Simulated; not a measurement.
# Single-point calculation, with input and output: Zr16Se47Cl (charge +1) (part 1 of 2)

System: Zr16Se47Cl (defect cell, 64 atoms in the cell, total charge +1).
Method: DFT PBE, scalar-relativistic, plane waves, PAW, spin-polarised.

The structure derives from an entry of the Crystallography Open Database.

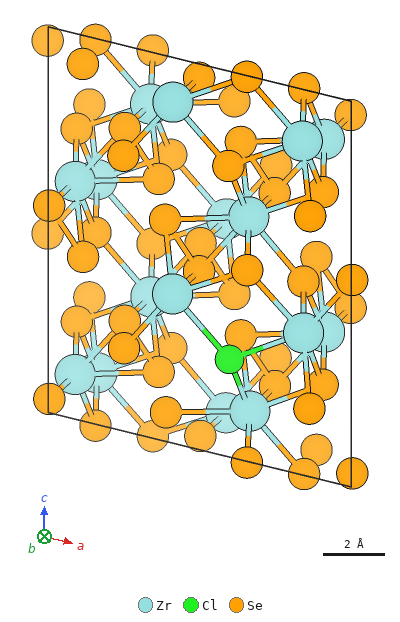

Fig. 1: The structure as given in the input (ball-and-stick view of the cell of the calculation, along the b axis). An atom can appear more than once, as a periodic image. Near neighbours in the periodic cell (some may lie outside the picture): Zr has 1 Cl at 2.74 to 2.94 Å and 7 Se at 2.70 to 2.87 Å; Zr has 8 Se at 2.73 to 2.88 Å; Cl has 4 Zr at 2.74 to 2.94 Å; Se has 4 Zr at 2.72 to 2.88 Å; Se has 1 Se at 2.39 to 2.40 Å and 2 Zr at 2.70 to 2.75 Å.

## Input
```yaml
crystal:
  lattice:
    - [-4.181479, 3.7488, -9.363635]
    - [-6.640321, 3.7488, 9.363635]
    - [10.8218, 7.4976, 0.0]
  atoms:
    - { symbol: Zr, position: [0.6650462223, 0.3221352335, 0.1321598018], spin: 0.2 }
    - { symbol: Zr, position: [0.1604889745, 0.8202288891, 0.1343369946] }
    - { symbol: Zr, position: [0.9120906902, 0.5713528456, 0.3847398116] }
    - { symbol: Zr, position: [0.4102446785, 0.067363229, 0.3867207503], spin: 0.2 }
    - { symbol: Zr, position: [0.1608134772, 0.8207769684, 0.6349634272] }
    - { symbol: Zr, position: [0.661644195, 0.3208934391, 0.6350443083] }
    - { symbol: Zr, position: [0.4112692852, 0.0704975257, 0.8840697063] }
    - { symbol: Zr, position: [0.9111643065, 0.5712832098, 0.8843235224] }
    - { symbol: Zr, position: [0.8424492871, 0.1819606698, 0.3689283259], spin: 0.2 }
    - { symbol: Zr, position: [0.3383575159, 0.679517718, 0.3654387896] }
    - { symbol: Zr, position: [0.0889598937, 0.430642233, 0.6164541271] }
    - { symbol: Zr, position: [0.58846564, 0.9296707753, 0.6157144574] }
    - { symbol: Zr, position: [0.3374223654, 0.6791495612, 0.8650278179] }
    - { symbol: Zr, position: [0.8382663496, 0.1794074835, 0.865606037] }
    - { symbol: Zr, position: [0.5861251447, 0.9254780138, 0.1125896769], spin: 0.2 }
    - { symbol: Zr, position: [0.0885624588, 0.4296050884, 0.1157566245] }
    - { symbol: Cl, position: [0.5979406001, 0.1466671061, 0.2531466], spin: 0.2 }
    - { symbol: Se, position: [0.094245188, 0.6499162282, 0.253727481] }
    - { symbol: Se, position: [0.8419411331, 0.3987167514, 0.5021274405] }
    - { symbol: Se, position: [0.3437862776, 0.8999141468, 0.5041178145] }
    - { symbol: Se, position: [0.0935408451, 0.650236204, 0.7537836963] }
    - { symbol: Se, position: [0.5942990679, 0.1499611176, 0.7538503888] }
    - { symbol: Se, position: [0.3449787969, 0.9018792093, 0.0053434182] }
    - { symbol: Se, position: [0.8441935851, 0.4003422195, 0.003602587] }
    - { symbol: Se, position: [0.9054437234, 0.3494399619, 0.2469915835] }
    - { symbol: Se, position: [0.4060182134, 0.8503313016, 0.2455368049] }
    - { symbol: Se, position: [0.1556498777, 0.6002038233, 0.4965832496] }
    - { symbol: Se, position: [0.6564998917, 0.1005505913, 0.4957728325] }
    - { symbol: Se, position: [0.4054831006, 0.8500376718, 0.746478616] }
    - { symbol: Se, position: [0.9059164657, 0.3504882517, 0.746297391] }
    - { symbol: Se, position: [0.6553599811, 0.0993156839, 0.9968953157] }
    - { symbol: Se, position: [0.1556018167, 0.6004049216, 0.9962173585] }
    - { symbol: Se, position: [0.8616984814, 0.0356587248, 0.1765012413] }
    - { symbol: Se, position: [0.3641345652, 0.5332350603, 0.1756638666] }
    - { symbol: Se, position: [0.1146296432, 0.2836159595, 0.4259080265] }
    - { symbol: Se, position: [0.6142631236, 0.7833272875, 0.4259622824] }
    - { symbol: Se, position: [0.3642123897, 0.5336668891, 0.6759694927] }
    - { symbol: Se, position: [0.8642181898, 0.0337215799, 0.6760332498] }
    - { symbol: Se, position: [0.6141511091, 0.7833051173, 0.9255437994] }
    - { symbol: Se, position: [0.1138670137, 0.2837835902, 0.9258263441] }
    - { symbol: Se, position: [0.635682553, 0.4647959799, 0.3228051664] }
    - { symbol: Se, position: [0.1355510924, 0.9668814291, 0.3248246815] }
    - { symbol: Se, position: [0.8848980967, 0.7164062447, 0.5740767382] }
    - { symbol: Se, position: [0.385267794, 0.216187949, 0.5742079881] }
    - { symbol: Se, position: [0.1356609923, 0.9671654724, 0.8249721654] }
    - { symbol: Se, position: [0.6355691921, 0.4665671785, 0.8242285367] }
    - { symbol: Se, position: [0.3883001828, 0.2171671043, 0.075544378] }
    - { symbol: Se, position: [0.8851251843, 0.71658376, 0.0740946033] }
    - { symbol: Se, position: [0.7501354529, 0.9250324851, 0.2866395331] }
    - { symbol: Se, position: [0.2522801309, 0.4234032442, 0.2866173084] }
    - { symbol: Se, position: [0.0027956257, 0.173351601, 0.5371721561] }
    - { symbol: Se, position: [0.5024317, 0.6732618462, 0.5361149197] }
    - { symbol: Se, position: [0.2523983019, 0.4234633736, 0.7864457463] }
    - { symbol: Se, position: [0.7519866664, 0.9229586402, 0.7862618075] }
    - { symbol: Se, position: [0.5016980607, 0.6722996737, 0.0361863319] }
    - { symbol: Se, position: [0.003341037, 0.1729798202, 0.0360011489] }
    - { symbol: Se, position: [0.7479756979, 0.5768767909, 0.2131930043] }
    - { symbol: Se, position: [0.2497559827, 0.0774389825, 0.2150244759] }
    - { symbol: Se, position: [0.9979132239, 0.8272315889, 0.4639218327] }
    - { symbol: Se, position: [0.4975270474, 0.3246367952, 0.4623646382] }
    - { symbol: Se, position: [0.2477245692, 0.076995152, 0.713744521] }
    - { symbol: Se, position: [0.7470005839, 0.5770125035, 0.7131687816] }
    - { symbol: Se, position: [0.497711377, 0.3272582115, 0.9638004425] }
    - { symbol: Se, position: [0.997854343, 0.8279195713, 0.9639111009] }
magnetization:
  spin_polarized: true
total_charge: 1
basis:
  ecutwfc: 420
  fft_grid_basis: typed
kpoints:
  mp_grid: { grid: [1, 1, 1] }
hamiltonian:
  xc: pbe
  pseudopotentials: { kind: paw }
scf:
  occupations: { method: gaussian, width: 0.05 }
output:
  forces: true
  stress: false
  eigenvalues: true
  bader: true
  write_density: true
  volumetric_format: npy
  populations: true
```

Launch command:
```bash
dft run input.yaml --threads 8 --pin off --max-ram 16384MiB --backend cpu --events-out ev --progress --plain --runs-dir out
```

## Log
```
Engine: dft, aarch64-unknown-linux-gnu
Pseudopotentials: kind: paw
Pseudopotential: Zr, paw, valence charge 12, recommended cutoff 420 eV (normal), Zr.paw
Pseudopotential: Cl, paw, valence charge 7, recommended cutoff 420 eV (normal), Cl.paw
Pseudopotential: Se, paw, valence charge 16, recommended cutoff 420 eV (normal), Se.paw
Functional definition: PBE
  parameter kappa = 0.804
  parameter beta = 0.06672455060314922
  exchange = pbe_x(kappa = kappa, mu = beta*pi^2/3)
  correlation = pbe_c(beta = beta)
Crystal: 64 atoms, lattice volume = 1519.484 Å³
Basis set: ecut = 420 eV, 29655 PW (Γ), exchange–correlation on 150×162×180 points (8 copies of the dense FFT grid, shifted against one another)
Bands: 571, of which v1, the nominal top of the filled ones, is band 475 counted from 1 (474 counted from 0)
Symmetry: 1 space group operations
Space group: P1 (ITA 1), of the structure as read, at distance tolerance 1.1e-4 Å
Magnetic group: BNS 1.1 (UNI 1), of the structure as read, at distance tolerance 1.1e-4 Å
k-points: 1
Non-local potential: Zr, projectors of the file, l = 0: 3, l = 1: 2, l = 2: 2, l = 3: 2
Non-local potential: Cl, projectors of the file, l = 0: 2, l = 1: 2, l = 2: 2
Non-local potential: Se, projectors of the file, l = 0: 2, l = 1: 2, l = 2: 3, l = 3: 1
PAW form: soft (Blöchl's): semilocal exchange-correlation on the pseudo side does not see the compensation charge
PAW one-centre angular grid: Zr, 590 points (default); XC on 64 Gauss nodes
PAW one-centre angular grid: Cl, 110 points (default); XC on 64 Gauss nodes
PAW one-centre angular grid: Se, 590 points (default); XC on 64 Gauss nodes
Initial density: superposition of atomic densities (chi_scale 0.1, normalization cell, long waves kept (reshape's long-wave potential 0.57 eV rms))
Starting moments: Σ|m| = 1 μB on 5 of 64 sites
Initial wavefunctions: pseudopotential atomic-orbital guess
Functional: x = pbe(κ = 0.804, μ = 0.2195149727645171), c = pbe(β = 0.06672455060314922)
SCF iter   1: F=—  HF=-325211.990376 eV  |F-HF|=—  |Δ(HF+E_count)|=         —  Δρ=4.07e-2 (↑4.06e-2 ↓4.07e-2)  dr2=6.14e2  dr2_m=2.45e-2  M=0.267 μB ∫|m|=0.347 μB  β_m=0.30  ethr=3.10e-3  ⟨swp⟩=6.0  Hψ=4104  notcnv=0
Mixer restart at iter 1: flushing history
preconditioner: auto → Kerker (q_TF=auto, 2.523 Å⁻¹)  [metal: Δε(μ)=0.003 eV  Ē_g=7.924 eV  σ=0.050 eV  W_gap=0.03  n_scr=410 (ndim 8)  ℏωp=17.9 eV  f_vac=0.029  D(μ)=45.00/eV (n_scr^D=306)]
spin=Collinear: Kerker preconditioning applied to the charge; magnetization (m = ρ↑ − ρ↓) channel mixes plain (no charge-response kernel on spin).
SCF iter   2: F=—  HF=-325176.167732 eV  |F-HF|=—  |Δ(HF+E_count)|=    3.58e1  Δρ=2.25e-2 (↑2.23e-2 ↓2.25e-2)  dr2=2.15e2  dr2_m=1.51e-2  M=0.000 μB ∫|m|=0.161 μB  β_m=0.44  ethr=3.10e-3  ⟨swp⟩=2.0  Hψ=1509  notcnv=0  defer=173
preconditioner: auto → Resta (q_TF=auto, 2.523 Å⁻¹)  ε∞=5.7  [insulator: Δε(μ)=0.582 eV  Ē_g=8.235 eV  σ=0.050 eV  W_gap=1.00  n_scr=410 (ndim 8)  ℏωp=17.9 eV  f_vac=0.020  D(μ)=0.00/eV (n_scr^D=0)  ε∞_Penn≈5.7]
spin=Collinear: Resta preconditioning applied to the charge; magnetization (m = ρ↑ − ρ↓) channel mixes plain (no charge-response kernel on spin).
SCF iter   3: F=—  HF=-325150.401384 eV  |F-HF|=—  |Δ(HF+E_count)|=    2.58e1  Δρ=9.35e-3 (↑9.35e-3 ↓9.34e-3)  dr2=3.20e1  dr2_m=1.77e-3  M=0.000 μB ∫|m|=0.078 μB  β_m=0.58  ethr=3.10e-3  ⟨swp⟩=3.0  Hψ=1521  notcnv=0  defer=173
SCF iter   4: F=—  HF=-325145.308658 eV  |F-HF|=—  |Δ(HF+E_count)|=    5.09e0  Δρ=4.19e-3 (↑4.19e-3 ↓4.17e-3)  dr2=1.63e0  dr2_m=2.64e-5  M=-0.000 μB ∫|m|=0.027 μB  β_m=0.71  ethr=3.10e-3  ⟨swp⟩=2.0  Hψ=1480  notcnv=0  defer=176
SCF iter   5: F=—  HF=-325145.355721 eV  |F-HF|=—  |Δ(HF+E_count)|=   4.71e-2  Δρ=1.79e-3 (↑1.79e-3 ↓1.79e-3)  dr2=4.12e-1  dr2_m=2.92e-6  M=-0.002 μB ∫|m|=0.009 μB  β_m=0.70  ethr=1.72e-4  ⟨swp⟩=2.0  Hψ=1599  notcnv=0  defer=176
SCF iter   6: F=—  HF=-325145.348901 eV  |F-HF|=—  |Δ(HF+E_count)|=   6.82e-3  Δρ=6.44e-4 (↑6.42e-4 ↓6.44e-4)  dr2=5.46e-2  dr2_m=9.46e-7  M=-0.001 μB ∫|m|=0.004 μB  β_m=0.79  ethr=4.34e-5  ⟨swp⟩=2.0  Hψ=2076  notcnv=0  defer=176
SCF iter   7: F=—  HF=-325145.369299 eV  |F-HF|=—  |Δ(HF+E_count)|=   2.04e-2  Δρ=2.76e-4 (↑2.74e-4 ↓2.76e-4)  dr2=1.36e-2  dr2_m=3.40e-7  M=-0.000 μB ∫|m|=0.001 μB  β_m=0.75  ethr=5.75e-6  ⟨swp⟩=2.0  Hψ=2044  notcnv=0  defer=176
SCF iter   8: F=—  HF=-325145.371003 eV  |F-HF|=—  |Δ(HF+E_count)|=   1.70e-3  Δρ=1.12e-4 (↑1.11e-4 ↓1.12e-4)  dr2=1.29e-3  dr2_m=9.71e-8  M=0.000 μB ∫|m|=0.001 μB  β_m=0.77  ethr=1.43e-6  ⟨swp⟩=2.0  Hψ=2056  notcnv=0  defer=176
SCF iter   9: F=—  HF=-325145.371874 eV  |F-HF|=—  |Δ(HF+E_count)|=   8.71e-4  Δρ=4.32e-5 (↑4.30e-5 ↓4.32e-5)  dr2=2.25e-4  dr2_m=9.10e-9  M=0.000 μB ∫|m|=0.000 μB  β_m=0.82  ethr=1.36e-7  ⟨swp⟩=2.0  Hψ=2060  notcnv=0  defer=176
SCF iter  10: F=—  HF=-325145.372082 eV  |F-HF|=—  |Δ(HF+E_count)|=   2.07e-4  Δρ=2.21e-5 (↑2.20e-5 ↓2.21e-5)  dr2=8.10e-5  dr2_m=8.49e-10  M=0.000 μB ∫|m|=0.000 μB  β_m=0.75  ethr=2.37e-8  ⟨swp⟩=2.0  Hψ=2060  notcnv=0  defer=176
SCF iter  11: F=—  HF=-325145.372093 eV  |F-HF|=—  |Δ(HF+E_count)|=   1.11e-5  Δρ=8.31e-6 (↑8.31e-6 ↓8.28e-6)  dr2=7.49e-6  dr2_m=1.08e-10  M=0.000 μB ∫|m|=0.000 μB  β_m=0.81  ethr=8.53e-9  ⟨swp⟩=2.0  Hψ=2060  notcnv=0  defer=176
SCF iter  12: F=—  HF=-325145.372099 eV  |F-HF|=—  |Δ(HF+E_count)|=   6.42e-6  Δρ=3.41e-6 (↑3.41e-6 ↓3.41e-6)  dr2=1.36e-6  dr2_m=1.68e-11  M=0.000 μB ∫|m|=0.000 μB  β_m=0.85  ethr=7.88e-10  ⟨swp⟩=2.0  Hψ=2054  notcnv=0  defer=176
SCF iter  13: F=—  HF=-325145.372100 eV  |F-HF|=—  |Δ(HF+E_count)|=   1.05e-6  Δρ=1.41e-6 (↑1.41e-6 ↓1.41e-6)  dr2=3.06e-7  dr2_m=2.08e-12  M=0.000 μB ∫|m|=0.000 μB  β_m=0.80  ethr=1.43e-10  ⟨swp⟩=2.0  Hψ=2048  notcnv=0  defer=176
SCF iter  14: F=-325145.372100 eV  HF=-325145.372100 eV  |F-HF|=4.19e-9  |Δ(HF+E_count)|=   8.28e-8  Δρ=6.52e-7 (↑6.52e-7 ↓6.50e-7)  dr2=5.12e-8  dr2_m=7.53e-13  M=0.000 μB ∫|m|=0.000 μB  ethr=1.05e-11  ⟨swp⟩=9.0  Hψ=5910  notcnv=0
SCF 1 converged in 14 iterations: F = -325145.372100 eV  dr2 = 5.12e-8
  greatest PAW one-centre occupation: 1.000 electrons in one spin orbital (limit 2), on the Se atom at site 34 (counted from 0), in its partial waves of l = 2
```

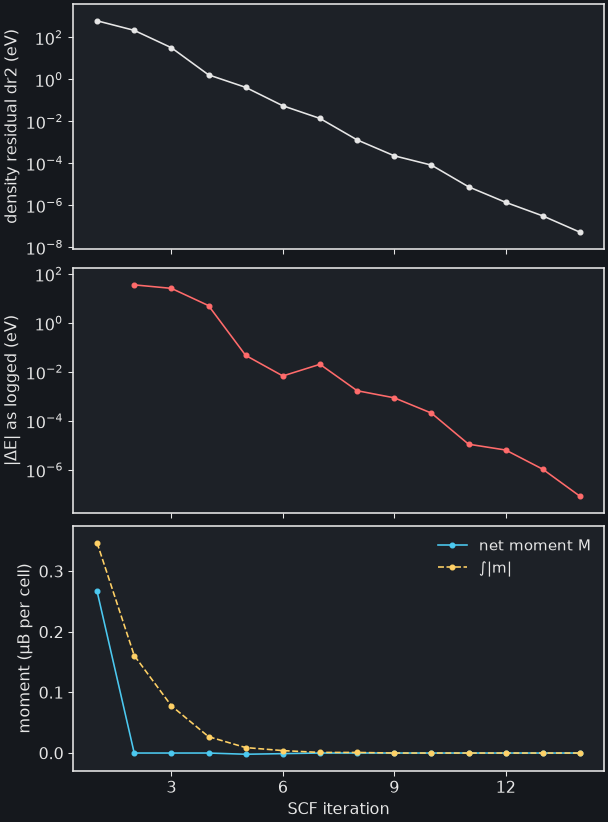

Fig. 2: Convergence of the self-consistent field: density residual dr2, size of the energy change and magnetic moment against the SCF iteration. The residual falls at every step. The net moment goes from 0.3 to 0.0 μB per cell, and ∫|m| falls to zero.

```
iteration 14: the least curvature of the free energy that was read at this close is 0.534 (0.659 in the run's own bands): not negative
WARN: the starting moments were not kept: the SCF closed with an absolute magnetisation of 4.6e-6 μB, where they sum to 1 μB in size (5 sites). That is at most 0.1 of that sum. Measured as dr2_m measures the in/out step, that magnetisation stands 1.1e-13 eV from none, at or under the dr2_threshold of 1.0e-7 eV: it is no larger than a step whose dr2_m would equal this threshold. The system may hold no moment; this SCF shows only that its start led to no more than that. To try another start: raise the starting moments (crystal.atoms[].spin, magnetization.per_species, magnetization.initial_magnetization, or on a non-collinear deck that types none of these the spinor_matrix: blocks that start its atoms; where the total moment is fixed, keep their sum and leave initial_magnetization as it is; typed ones take the place of any that the run laid by itself, positive ones on a crystal's lanthanoids without a Hubbard term where scf.initial_density.shell_occupations: [] is typed) or, if the notice of its spin-set hold's release reads "site moments contracting" or "site moments show no strong build", lengthen the hold (scf.mixing.spin_hold: { on: { confirm: 4 } }). Each may lead to a state that holds a moment. A second SCF, from the converged charge density, with the starting moments and any scf.initial_density.shell_occupations laid on it anew, would have followed, and was not run: the deck does not ask for one (magnetization.retry_lost_moments is false, the default). To let it run, set magnetization.retry_lost_moments: true and run the deck again, where that key's refused combinations let it; where memory then withholds it, that run's warning says so.
SCF converged after 14 iterations
Magnetization: 0.0000 μB (475.0000 up, 475.0000 down)
Absolute magnetization: 0.0000 μB (∫|ρ↑−ρ↓|, with the PAW one-centre terms)
Spin contamination: 0.0000 ħ² per cell (⟨S²⟩ above its minimum at these occupations)
Per-site moments (μB) at R_I (Å): [(1.3524661749304566e-7, 1.1253758957399667), (-4.03612536933996e-8, 1.1278053361279432), (-6.113960860183124e-8, 1.1291106209535322), (1.5136369078883717e-7, 1.1264106901471844), (-4.373248856194402e-8, 1.1280196883876656), (-3.206788130355043e-8, 1.1285422857407477), (-6.237957659912345e-8, 1.1268330161841333), (-1.1588328468115598e-8, 1.1299539276198853), (1.6722613642379092e-7, 1.115311631298789), (-3.598933614916613e-8, 1.129033430598282), (-3.044471993131539e-8, 1.1268421771277), (-2.693403331620007e-8, 1.1281941550141874), (-2.6991025740766117e-8, 1.128498756638642), (-2.1468657271775208e-8, 1.129901193414416), (1.66897684592841e-7, 1.1162946311016386), (-2.5627507331629117e-8, 1.1287487723442529), (-2.906101852428046e-8, 1.1306315133726195), (5.2856335996487515e-8, 1.1302648085588691), (9.500591568469305e-9, 1.123065445854046), (2.6755286453882005e-8, 1.131957027307978), (2.7630448328202027e-8, 1.12961463939346), (4.4608448289977986e-8, 1.1300685923102005), (8.049621590242762e-9, 1.120390146635204), (1.4622336947334133e-8, 1.132790305697645), (-5.6091188453717555e-9, 1.1267307694946003), (-4.698807197805101e-9, 1.1326766467802258), (4.6830264943918536e-8, 1.1297264049507019), (-7.585029883646051e-9, 1.1269827590252814), (4.31400783317357e-8, 1.132628846217251), (3.555252751126312e-8, 1.129944030041316), (3.1835850039880154e-9, 1.1328477968410775), (4.365893545629161e-8, 1.132763200487259), (-7.611835637474464e-8, 0.9871181053851138), (1.5710715915890485e-8, 0.989103380796015), (-2.686492049015735e-8, 0.9916277085588397), (1.979665311711957e-8, 0.9861245864345407), (4.21535857419607e-9, 0.9879118053901619), (9.90668619052246e-9, 0.989061537524099), (-2.6289436049289798e-8, 0.9919532712424421), (3.514020273397728e-9, 0.9859692947890744), (-9.85562796538417e-9, 0.9900343818531447), (-2.274841642475662e-8, 0.9900989425710351), (1.762446769391767e-8, 0.9902824187627439), (-1.625750798843182e-8, 0.9900752429163612), (2.1416118742313333e-8, 0.9906893533776849), (7.7579157833753e-9, 0.9905052372871015), (-1.21846271836117e-8, 0.9891199000748602), (8.51591904344275e-9, 0.9912949878144105), (-7.146298217620273e-8, 0.9871181053851138), (1.4283568671792225e-8, 0.989103380796015), (-1.9714703141352193e-8, 0.9916277085588397), (2.6063493312318753e-9, 0.9861245864345407), (1.0923632864499763e-8, 0.9879118053901619), (1.2592121133637361e-8, 0.989061537524099), (-1.8470761956468403e-8, 0.9919532712424421), (1.5505468599678947e-8, 0.9859692947890744), (-1.071188536345742e-8, 0.9900343818531447), (-1.757959728851233e-8, 0.9900989425710351), (1.5684728528985963e-8, 0.9902824187627439), (-2.0685390381325595e-8, 0.9900752429163612), (1.5212292872346313e-8, 0.9906893533776849), (6.675498487183967e-9, 0.9905052372871015), (-1.540727901082155e-8, 0.9891199000748602), (9.539137375354145e-9, 0.9912949878144105)]
Free energy (F): -325145.372100 eV
Harris-Foulkes:  -325145.372100 eV  (|F-HF|=4.19e-9)
Internal energy: -325145.352568 eV  (E = F + TS)
E sigma→0 (E₀):  -325145.362334 eV
Entropy (-TS):   -0.019532 eV (-0.305 meV/atom)
Fermi energy:    9.600703 eV
```

Cost: the run behind this (64 atoms in its input) took 6.4 min on 8 threads of Arm Neoverse N1, with a peak memory of 4.4 GiB. The host was shared with other jobs. The program was a development build.
